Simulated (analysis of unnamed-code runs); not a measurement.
# Aligning the potential for V_Br in LiBr, charge −1

A Br vacancy in LiBr (Fm3̄m), in a supercell of 54 atoms by PBEsol in GPAW. The plot shows how the electrostatic potential at each atom differs from that in the perfect host once the defect carries the charge −1, beside the potential of a point charge in the host's dielectric, repeated with the cell.

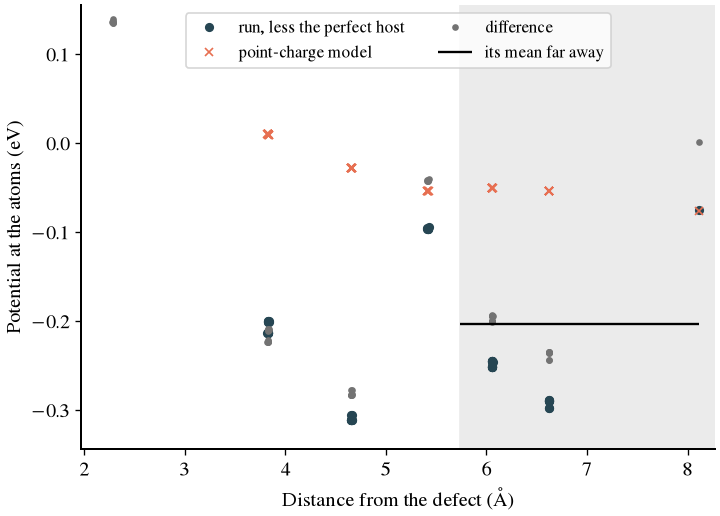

Near the defect the model needn't fit, since the charge is spread out and the atoms there have moved; far away the two should differ by a constant alone. The shaded range begins at 5.7 Å, the radius of the largest sphere that fits into the cell around the defect. Over the 21 atoms there the difference averages −0.203 eV, with a spread of 0.050 eV. The correction to the formation energy is the model's energy plus the charge times that shift: 0.161 + (−1) × (−0.203) = 0.364 eV. The marks of six atoms near the defect lie partly outside the plot.

Unless a measurement is named, the values are calculated.

Wall times in the study that this comes from, which may hold more runs than are used here (Li27Br26, 53 atoms), on shared hosts:

| program | run | level | charge | k-mesh | cutoff | hardware | wall time |
| --- | --- | --- | --- | --- | --- | --- | --- |
| unnamed code | relaxation of atoms | PBEsol | -1 | 1×1×1 | 420 eV | 4 threads of Arm Neoverse N1 | 69 s |
| unnamed code | relaxation of atoms | PBEsol, spin-polarised | 0 | 1×1×1 | 420 eV | 4 threads of Arm Neoverse N1 | 96 s |
| unnamed code | SCF | PBEsol | -1 | 2×2×2 | 420 eV | 4 threads of Arm Neoverse N1 | 95 s |
| unnamed code | relaxation of atoms | PBEsol | +1 | 1×1×1 | 420 eV | 4 threads of Arm Neoverse N1 | 67 s |
| unnamed code | SCF | PBEsol, spin-polarised | 0 | 2×2×2 | 420 eV | 4 threads of Arm Neoverse N1 | 3.7 min |
| unnamed code | SCF | PBEsol | +1 | 2×2×2 | 420 eV | 4 threads of Arm Neoverse N1 | 93 s |
